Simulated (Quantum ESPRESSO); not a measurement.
# Angle-resolved view of monolayer Al2ZnS4, part 5 of 8

Wanted: the bands by layer, the work function or ionisation potential, and valence spectra of monolayer Al2ZnS4.

Quantum ESPRESSO 7.5; DFT, PBEsol, plane waves, ultrasoft GBRV pseudopotentials, scalar-relativistic.

So far, work function, upper face (eV): step 5 (planar potential and vacuum level) 3.26.

## Step 6: Projected DOS and spectra (continued)

The intensity has structure finer than the step of the table below, so its rows give means over 1 eV, whole bins alone (the curve runs from -17.9 to 1.42 eV). Peaks (eV: height): S K-beta -4.5: 100.0, -0.9: 71.1; S K-beta, E along x -2.9: 102; S K-beta, E along y -2.9: 102; S K-beta, E along z -4.2: 106, -0.8: 142; S L2,3 -15.0: 89.2, -13.5: 99.1, -11.8: 68.9.

Shapes are the site's partial DOS without matrix elements, which overweights lines from ligand s bands. Table of intensity by emission energy less the core level's binding energy, zero at the Fermi level; means over each step; 7 of 11 lines; values in % of the unpolarised maximum:

| emission energy less the core level's binding energy (eV) | S K-beta | S K-beta, E along x | S K-beta, E along y | S K-beta, E along z | S L2,3 | Al K-beta | Al K-beta, E along x |
| --- | --- | --- | --- | --- | --- | --- | --- |
| -17 | 0.642 | 0.602 | 0.602 | 0.721 | 5.22 | 6.65 | 7.51 |
| -16 | 1.06 | 0.903 | 0.903 | 1.37 | 29.8 | 25.6 | 30.1 |
| -15 | 1.55 | 1.33 | 1.33 | 1.98 | 79.4 | 63.6 | 73.0 |
| -14 | 1.62 | 1.45 | 1.45 | 1.96 | 77.3 | 57.5 | 52.4 |
| -13 | 1.71 | 1.58 | 1.58 | 1.99 | 50.4 | 27.8 | 24.1 |
| -12 | 2.09 | 2.00 | 2.00 | 2.26 | 55.2 | 7.29 | 6.85 |
| -11 | 2.80 | 2.87 | 2.87 | 2.67 | 14.4 | 4.30 | 4.19 |
| -10 | 5.06 | 5.39 | 5.39 | 4.40 | 2.83 | 4.56 | 4.60 |
| -9 | 16.1 | 18.0 | 18.0 | 12.4 | 2.26 | 11.5 | 12.5 |
| -8 | 37.6 | 38.7 | 38.7 | 35.3 | 6.23 | 27.1 | 26.5 |
| -7 | 52.2 | 55.6 | 55.6 | 45.4 | 4.81 | 55.5 | 54.1 |
| -6 | 82.1 | 86.4 | 86.4 | 73.5 | 7.70 | 97.6 | 99.3 |
| -5 | 96.1 | 95.9 | 95.9 | 96.4 | 6.93 | 91.8 | 93.0 |
| -4 | 97.7 | 94.6 | 94.6 | 104 | 6.07 | 59.4 | 52.0 |
| -3 | 91.2 | 96.5 | 96.5 | 80.8 | 3.37 | 28.8 | 28.0 |
| -2 | 51.3 | 54.4 | 54.4 | 44.9 | 1.59 | 8.89 | 9.36 |
| -1 | 61.7 | 38.0 | 38.0 | 109 | 3.73 | 6.36 | 6.90 |
| 0 | 24.0 | 16.7 | 16.7 | 37.9 | 1.16 | 7.89 | 7.47 |

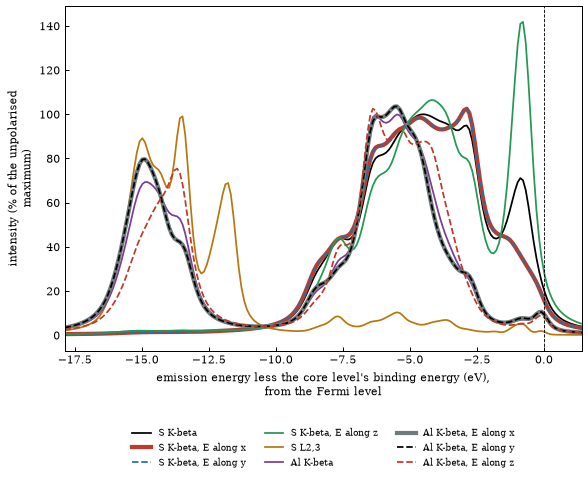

Intensity against emission energy less the core level's binding energy.

Recipe: projected DOS times atomic cross section and asymmetry factor (unpolarised light, 54.7° from the beam), occupied states only, Fermi edge at 300 K, a Lorentzian width of 0.2 eV growing by 0.03 eV per eV of binding energy, and a resolution of 0.6 eV. Each atom is damped by exp[−depth/(λ cos θ)], θ = 45° from the normal, λ from the universal curve. Curves are cut 10 eV under the photon energy, above any shell that the free atom's threshold puts out of reach, or at the lower edge of the window: 11.2 eV at 21.2 eV, 17.9 eV at 40.8 eV, 17.9 eV at 1486.7 eV and 17.9 eV at 8047.8 eV. Matrix elements of the solid and inelastic losses aren't modelled, nor non-dipole terms, which matter above 3 keV.

How the area divides among the shells (%):

```
shell  21.2 eV  40.8 eV  1486.7 eV  8047.8 eV
 S 3s      0.0     22.5       30.8       67.9
 S 3p     88.7     42.3       23.2       11.1
Al 3s      1.0      5.1        3.0        5.1
Al 3p      0.8      6.9        0.7        0.2
Zn 4s      0.0      0.1        1.1        5.3
Zn 3d      9.2     23.1       40.6        9.7
```

Cross sections used, in Mb an electron:

| shell | 21.2 eV | 40.8 eV | 1486.7 eV | 8047.8 eV |
| --- | --- | --- | --- | --- |
| S 3s | - | 0.21 | 9.8e-4 | 1.5e-5 |
| S 3p | 1.1 | 0.14 | 2.5e-4 | 8.4e-7 |
| Al 3s | 0.15 | 0.15 | 3.5e-4 | 4.3e-6 |
| Al 3p | 0.070 | 0.10 | 4.0e-5 | 1.0e-7 |
| Zn 4s | 0.018 | 0.047 | 4.0e-4 | 1.1e-5 |
| Zn 3d | 0.39 | 0.76 | 0.0011 | 1.5e-6 |

The DOS rests on a finite mesh, so a small value at the Fermi level is uncertain. At the Fermi level the DOS is 0.89 states/eV a cell, and on the broadened curves S 3p holds 40 % of the total there.

## Step 7: Bands by layer

The bands are solved at chosen points on the fixed potential, and their plane-wave coefficients give each state's share by layer.

bands.in reads:

```
&control
  calculation = 'bands'
  prefix = 'pes'
  outdir = './tmp'
  pseudo_dir = './pp'
  verbosity = 'high'
  tefield = .true.
  dipfield = .true.
/
&system
  ibrav = 0
  nat = 7
  ntyp = 3
  ecutwfc = 40.0
  ecutrho = 200.0
  occupations = 'smearing'
  nbnd = 34
  smearing = 'fd'
  degauss = 0.00147
  edir = 3
  emaxpos = 0.98
  eopreg = 0.04
  eamp = 0.0
/
&electrons
  conv_thr = 4.2e-08
  mixing_beta = 0.3
  electron_maxstep = 120
  mixing_mode = 'local-TF'
  diago_full_acc = .true.
/
ATOMIC_SPECIES
S 32.0600 s_pbesol_v1.4.uspp.F.UPF
Al 26.9815 al_pbesol_v1.uspp.F.UPF
Zn 65.3800 zn_pbesol_v1.uspp.F.UPF
CELL_PARAMETERS angstrom
 3.696130290 0.000000000 0.000000000
 -1.848065140 3.200941230 0.000000000
 0.000000000 0.000000000 23.983768080
ATOMIC_POSITIONS crystal
S 0.000000020 0.000000190 0.684705740
Al 0.333333350 0.666666870 0.646956600
S 0.333333340 0.666666760 0.555295120
Al 0.666666690 0.333333550 0.496991750
S 0.000000030 0.000000210 0.452057970
Zn -0.000000020 -0.000000440 0.343793190
S 0.666666590 0.333332860 0.318992160
K_POINTS crystal
48
 0.33333333 0.33333333 0.00000000 1
 0.31666667 0.31666667 0.00000000 1
 0.30000000 0.30000000 0.00000000 1
 0.28333333 0.28333333 0.00000000 1
 0.26666667 0.26666667 0.00000000 1
 0.25000000 0.25000000 0.00000000 1
 ! [... 40 more points ...]
 0.36666667 0.26666667 0.00000000 1
 0.35000000 0.30000000 0.00000000 1
```

Launch:

```sh
> OMP_NUM_THREADS=1 mpirun -n 4 pw.x -nk 4 -in bands.in > bands.out
```

The program printed:

```text
[banner, memory and clock lines left out]
Program PWSCF v.7.5 starts

          URL

     Presently no symmetry can be used with electric field

     Atomic positions and unit cell read from directory:
     ./tmp/pes.save/

     G-vector sticks info

     bravais-lattice index     =            0
     lattice parameter (alat)  =       6.9847  a.u.
     unit-cell volume          =    1914.8687 (a.u.)^3
     number of atoms/cell      =            7
     number of atomic types    =            3
     number of electrons       =        50.00
     number of Kohn-Sham states=           34
     kinetic-energy cutoff     =      40.0000  Ry
     charge density cutoff     =     200.0000  Ry
     Exchange-correlation= SLA  PW   PSX  PSC
                           (   1   4  10   8   0   0   0)

     celldm(1)=   6.984674  celldm(2)=   0.000000  celldm(3)=   0.000000
     celldm(4)=   0.000000  celldm(5)=   0.000000  celldm(6)=   0.000000

     crystal axes: (cart. coord. in units of alat)
               a(1) = (   1.000000   0.000000   0.000000 )
               a(2) = (  -0.500000   0.866025   0.000000 )
               a(3) = (   0.000000   0.000000   6.488886 )

     reciprocal axes: (cart. coord. in units 2 pi/alat)
               b(1) = (  1.000000  0.577351 -0.000000 )
               b(2) = (  0.000000  1.154701  0.000000 )
               b(3) = (  0.000000 -0.000000  0.154110 )

     PseudoPot. # 1 for S  read from file:
     ./pp/s_pbesol_v1.4.uspp.F.UPF
     Pseudo is Ultrasoft + core correction, Zval =  6.0
     Generated by new atomic code, or converted to UPF format
     Using radial grid of  907 points,  6 beta functions with:
                l(1) =   0
                l(2) =   0
                l(3) =   1
                l(4) =   1
                l(5) =   2
                l(6) =   2
     Q(r) pseudized with  8 coefficients,  rinner =    1.300   1.300   1.300
                                                       1.300   1.300

     PseudoPot. # 2 for Al read from file:
     ./pp/al_pbesol_v1.uspp.F.UPF
     Pseudo is Ultrasoft + core correction, Zval =  3.0
     Generated by new atomic code, or converted to UPF format
     Using radial grid of  893 points,  3 beta functions with:
                l(1) =   0
                l(2) =   1
                l(3) =   2
     Q(r) pseudized with  8 coefficients,  rinner =    0.900   0.900   0.900
                                                       0.900   0.900

     PseudoPot. # 3 for Zn read from file:
     ./pp/zn_pbesol_v1.uspp.F.UPF
     Pseudo is Ultrasoft, Zval = 20.0
     Generated by new atomic code, or converted to UPF format
     Using radial grid of  943 points,  6 beta functions with:
                l(1) =   0
                l(2) =   0
                l(3) =   1
                l(4) =   1
                l(5) =   2
                l(6) =   2
     Q(r) pseudized with  8 coefficients,  rinner =    1.100   1.100   1.100
                                                       1.100   1.100

     atomic species   valence    mass     pseudopotential
     S                 6.00    32.06000     S ( 1.00)
     Al                3.00    26.98150     Al( 1.00)
     Zn               20.00    65.38000     Zn( 1.00)

     No symmetry found

                                    s                        frac. trans.

      isym =  1     identity

 cryst.   s( 1) = (     1          0          0      )
                  (     0          1          0      )
                  (     0          0          1      )

 cart.    s( 1) = (  1.0000000  0.0000000  0.0000000 )
                  (  0.0000000  1.0000000  0.0000000 )
                  (  0.0000000  0.0000000  1.0000000 )

   Cartesian axes

     site n.     atom                  positions (alat units)
         1        S      tau(   1) = (  -0.0000001   0.0000002   4.4429775  )
         2        Al     tau(   2) = (  -0.0000001   0.5773502   4.1980276  )
         3        S      tau(   3) = (  -0.0000000   0.5773501   3.6032467  )
         4        Al     tau(   4) = (   0.4999999   0.2886752   3.2249228  )
         5        S      tau(   5) = (  -0.0000001   0.0000002   2.9333526  )
         6        Zn     tau(   6) = (   0.0000002  -0.0000004   2.2308348  )
         7        S      tau(   7) = (   0.5000002   0.2886746   2.0699038  )

   Crystallographic axes

     site n.     atom                  positions (cryst. coord.)
         1        S      tau(   1) = (  0.0000000  0.0000002  0.6847057  )
         2        Al     tau(   2) = (  0.3333334  0.6666669  0.6469566  )
         3        S      tau(   3) = (  0.3333333  0.6666668  0.5552951  )
         4        Al     tau(   4) = (  0.6666667  0.3333335  0.4969918  )
         5        S      tau(   5) = (  0.0000000  0.0000002  0.4520580  )
         6        Zn     tau(   6) = ( -0.0000000 -0.0000004  0.3437932  )
         7        S      tau(   7) = (  0.6666666  0.3333329  0.3189922  )

     number of k points=    48  Fermi-Dirac smearing, width (Ry)=  0.0015
                       cart. coord. in units 2pi/alat
        k(    1) = (   0.3333333   0.5773505   0.0000000), wk =   0.0416667
        k(    2) = (   0.3166667   0.5484830   0.0000000), wk =   0.0416667
        k(    3) = (   0.3000000   0.5196155   0.0000000), wk =   0.0416667
        k(    4) = (   0.2833333   0.4907480   0.0000000), wk =   0.0416667
        k(    5) = (   0.2666667   0.4618804   0.0000000), wk =   0.0416667
        k(    6) = (   0.2500000   0.4330129   0.0000000), wk =   0.0416667
        k(    7) = (   0.2333333   0.4041454   0.0000000), wk =   0.0416667
        k(    8) = (   0.2166667   0.3752779   0.0000000), wk =   0.0416667
        k(    9) = (   0.2000000   0.3464103   0.0000000), wk =   0.0416667
        k(   10) = (   0.1833333   0.3175428   0.0000000), wk =   0.0416667
        k(   11) = (   0.1666667   0.2886753   0.0000000), wk =   0.0416667
        k(   12) = (   0.1500000   0.2598077   0.0000000), wk =   0.0416667
        k(   13) = (   0.1333333   0.2309402   0.0000000), wk =   0.0416667
        k(   14) = (   0.1166667   0.2020727   0.0000000), wk =   0.0416667
        k(   15) = (   0.1000000   0.1732052   0.0000000), wk =   0.0416667
        k(   16) = (   0.0833333   0.1443376   0.0000000), wk =   0.0416667
[...]
cryst. coord.
[...]
k(   41) = (   0.4666667   0.0666667   0.0000000), wk =   0.0416667
        k(   42) = (   0.4500000   0.1000000   0.0000000), wk =   0.0416667
        k(   43) = (   0.4333333   0.1333333   0.0000000), wk =   0.0416667
        k(   44) = (   0.4166667   0.1666667   0.0000000), wk =   0.0416667
        k(   45) = (   0.4000000   0.2000000   0.0000000), wk =   0.0416667
        k(   46) = (   0.3833333   0.2333333   0.0000000), wk =   0.0416667
        k(   47) = (   0.3666667   0.2666667   0.0000000), wk =   0.0416667
        k(   48) = (   0.3500000   0.3000000   0.0000000), wk =   0.0416667

     Dense  grid:    91585 G-vectors     FFT dimensions: (  32,  32, 216)

     Smooth grid:    65409 G-vectors     FFT dimensions: (  30,  30, 192)

     Dynamical RAM for                 wfc:       4.24 MB

     Dynamical RAM for     wfc (w. buffer):       4.24 MB

     Dynamical RAM for           str. fact:       4.19 MB

     Dynamical RAM for           local pot:       0.00 MB

     Dynamical RAM for          nlocal pot:      13.48 MB

     Dynamical RAM for                qrad:       3.41 MB

     Dynamical RAM for          rho,v,vnew:       9.25 MB

     Dynamical RAM for           G-vectors:       5.74 MB

     Dynamical RAM for          h,s,v(r/c):       0.21 MB

     Dynamical RAM for          <psi|beta>:       0.06 MB

     Dynamical RAM for                 psi:       8.49 MB

     Dynamical RAM for                hpsi:       8.49 MB

     Dynamical RAM for                spsi:       8.49 MB

     Dynamical RAM for      wfcinit/wfcrot:       8.51 MB

     Dynamical RAM for           addusdens:      67.43 MB

     The potential is recalculated from file :
     ./tmp/pes.save/charge-density

     negative rho (up, down):  4.048E-04 0.000E+00

     Adding external electric field

     Computed dipole along edir(3) :
        Elec. dipole         -0.7838 Ry au,         -1.9921 Debye
        Ion. dipole          -0.7811 Ry au,         -1.9852 Debye
        Dipole                0.4142 Ry au,          1.0527 Debye
        Dipole field          0.0027 Ry au,

        Potential amp.       -0.2365 Ry
        Total length         43.5098 bohr

     Starting wfcs are   37 randomized atomic wfcs

     Band Structure Calculation
     Davidson diagonalization with overlap

     Computing kpt #:     1  of    12 on this pool

     Computing kpt #:     2  of    12 on this pool

     Computing kpt #:     3  of    12 on this pool

     Computing kpt #:     4  of    12 on this pool

     Computing kpt #:     5  of    12 on this pool

     Computing kpt #:     6  of    12 on this pool

     Computing kpt #:     7  of    12 on this pool

     Computing kpt #:     8  of    12 on this pool

     Computing kpt #:     9  of    12 on this pool

     Computing kpt #:    10  of    12 on this pool

     Computing kpt #:    11  of    12 on this pool

     Computing kpt #:    12  of    12 on this pool

     ethr =  8.40E-11,  avg # of iterations = 72.4

     End of band structure calculation

          k = 0.3333 0.5774 0.0000 (  8199 PWs)   bands (ev):

  -123.7680 -78.1163 -78.0821 -78.0820 -13.9255 -13.2276 -12.4919 -10.7034
    -7.4984  -6.8100  -6.1896  -5.5990  -5.3982  -5.3486  -5.1794  -5.1095
    -5.0399  -4.5978  -3.9979  -3.9146  -3.3643  -3.1696  -2.1524  -1.6083
     0.2384   1.7870   3.1158   4.1399   4.2742   5.0031   5.5724   5.8493
     5.9813   6.7079

          k = 0.3167 0.5485 0.0000 (  8199 PWs)   bands (ev):

  -123.7680 -78.1163 -78.0821 -78.0820 -13.9323 -13.2343 -12.4934 -10.7076
    -7.5054  -6.8045  -6.1579  -5.5956  -5.3962  -5.3496  -5.1861  -5.1226
    -5.0213  -4.6038  -4.0085  -3.8890  -3.3708  -3.1446  -2.1231  -1.6129
     0.2375   1.7933   3.1080   4.0894   4.2649   4.9366   5.5866   5.8323
     5.9918   6.6343

          k = 0.3000 0.5196 0.0000 (  8213 PWs)   bands (ev):

  -123.7680 -78.1163 -78.0821 -78.0820 -13.9539 -13.2559 -12.4977 -10.7209
    -7.5162  -6.7821  -6.0709  -5.5948  -5.3891  -5.3516  -5.1986  -5.1477
    -4.9850  -4.6232  -3.9988  -3.8544  -3.3685  -3.0802  -2.0428  -1.6261
     0.2340   1.8157   3.0867   3.9776   4.2277   4.8273   5.5342   5.7869
     6.0330   6.5318

          k = 0.2833 0.4907 0.0000 (  8215 PWs)   bands (ev):

  -123.7680 -78.1163 -78.0821 -78.0820 -13.9918 -13.2941 -12.5043 -10.7445
    -7.5159  -6.7360  -5.9427  -5.6013  -5.3837  -5.3521  -5.2131  -5.1661
    -4.9529  -4.6455  -3.9627  -3.8274  -3.3249  -2.9939  -1.9270  -1.6421
     0.2264   1.8567   3.0568   3.8337   4.1621   4.7379   5.4146   5.7193
     6.1099   6.4657

          k = 0.2667 0.4619 0.0000 (  8211 PWs)   bands (ev):

[...]
6.1827   6.3867

          k = 0.2500 0.4330 0.0000 (  8207 PWs)   bands (ev):

[...]
6.0885   6.2085

          k = 0.2333 0.4041 0.0000 (  8215 PWs)   bands (ev):

[...]
5.7987   6.1798

          k = 0.2167 0.3753 0.0000 (  8211 PWs)   bands (ev):

[...]
5.5306   6.0963

          k = 0.2000 0.3464 0.0000 (  8211 PWs)   bands (ev):

[...]
5.4400   5.9824

          k = 0.1833 0.3175 0.0000 (  8213 PWs)   bands (ev):

[...]
5.3876   5.8622

          k = 0.1667 0.2887 0.0000 (  8189 PWs)   bands (ev):

[...]
5.3388   5.7197

          k = 0.1500 0.2598 0.0000 (  8183 PWs)   bands (ev):

[...]
5.3276   5.5514

          k = 0.1333 0.2309 0.0000 (  8163 PWs)   bands (ev):

[...]
5.3824   5.4008

          k = 0.1167 0.2021 0.0000 (  8131 PWs)   bands (ev):

[...]
k = 0.1000 0.1732 0.0000 (  8125 PWs)   bands (ev):

[...]
k = 0.0833 0.1443 0.0000 (  8111 PWs)   bands (ev):

[...]
k = 0.4667 0.3464 0.0000 (  8205 PWs)   bands (ev):

[...]
5.9808   6.6060

          k = 0.4500 0.3753 0.0000 (  8213 PWs)   bands (ev):

[...]
5.9836   6.6503

          k = 0.4333 0.4041 0.0000 (  8207 PWs)   bands (ev):

[...]
5.9768   6.4547

          k = 0.4167 0.4330 0.0000 (  8203 PWs)   bands (ev):

[...]
6.0669   6.3675

          k = 0.4000 0.4619 0.0000 (  8195 PWs)   bands (ev):

[...]
6.0426   6.3923

          k = 0.3833 0.4907 0.0000 (  8189 PWs)   bands (ev):

[...]
5.9606   6.3422

          k = 0.3667 0.5196 0.0000 (  8219 PWs)   bands (ev):

  -123.7680 -78.1163 -78.0821 -78.0820 -13.9468 -13.2480 -12.4990 -10.7167
    -7.5421  -6.8079  -6.0559  -5.5711  -5.3869  -5.3482  -5.2301  -5.1016
    -5.0029  -4.6158  -4.0718  -3.7920  -3.3997  -3.0821  -2.0311  -1.6187
     0.2352   1.7932   3.0771   3.8400   4.1572   4.8194   5.7561   5.8090
     6.0088   6.3855

          k = 0.3500 0.5485 0.0000 (  8189 PWs)   bands (ev):

  -123.7680 -78.1163 -78.0821 -78.0820 -13.9313 -13.2333 -12.4936 -10.7071
    -7.5090  -6.8078  -6.1558  -5.5917  -5.3963  -5.3493  -5.1930  -5.1117
    -5.0263  -4.6025  -4.0229  -3.8765  -3.3742  -3.1453  -2.1212  -1.6121
     0.2376   1.7905   3.1070   4.0715   4.2532   4.9235   5.6419   5.8246
     5.9940   6.5870

     XML data file, pseudopotentials, collected wavefunctions

                                        0.00s GPU  (     975 calls)
```

The job ended after 70 s (4 MPI ranks of Arm Neoverse V2, shared host; 4.7 min of CPU time).

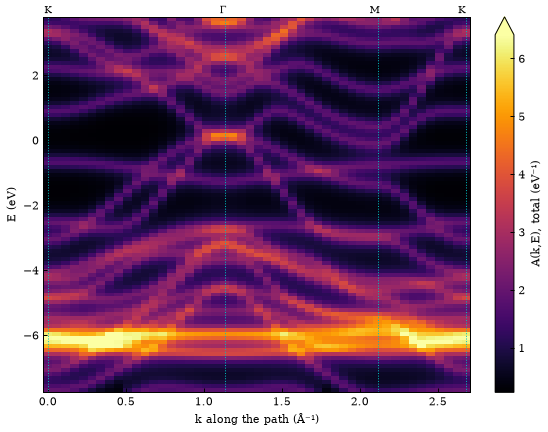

A(k,E), total over k along the path and E. Zero: Fermi level.

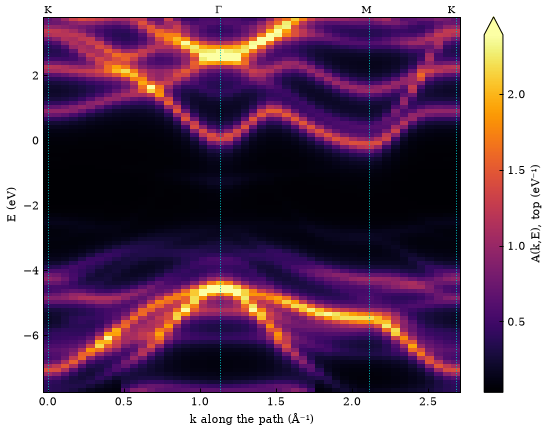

A(k,E), top over k along the path and E. Zero: Fermi level.

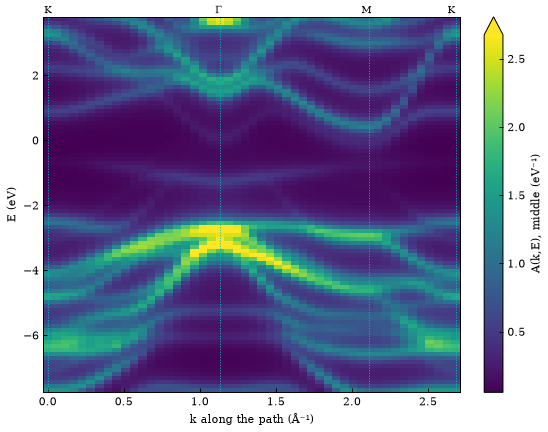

A(k,E), middle over k along the path and E. Zero: Fermi level.

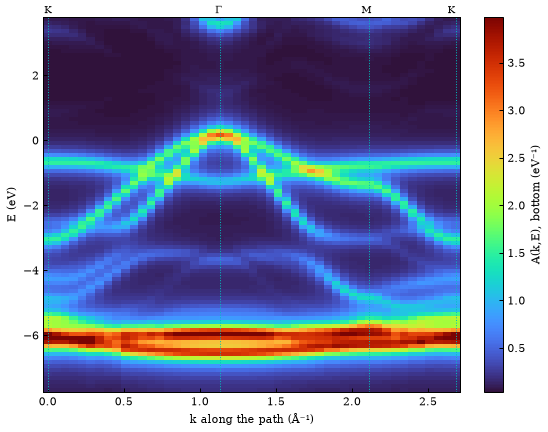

A(k,E), bottom over k along the path and E. Zero: Fermi level.

(Part 5 of 8 ends here.)

[Logs are printed without paths, hosts, clocks, repeated set-up lines and the standing remarks that a program may print on its own settings, such as how far it seeks lower states.]

[Hosts, paths, dates, database ids (printed as entryN), source tags and the programs' standing remarks are cut or masked in the printed files.]

[Maps of the electrostatic potential energy from the unnamed code leave out the sawtooth potential of an applied field or a dipole correction, so their vacuum need not be flat; work functions include it.]
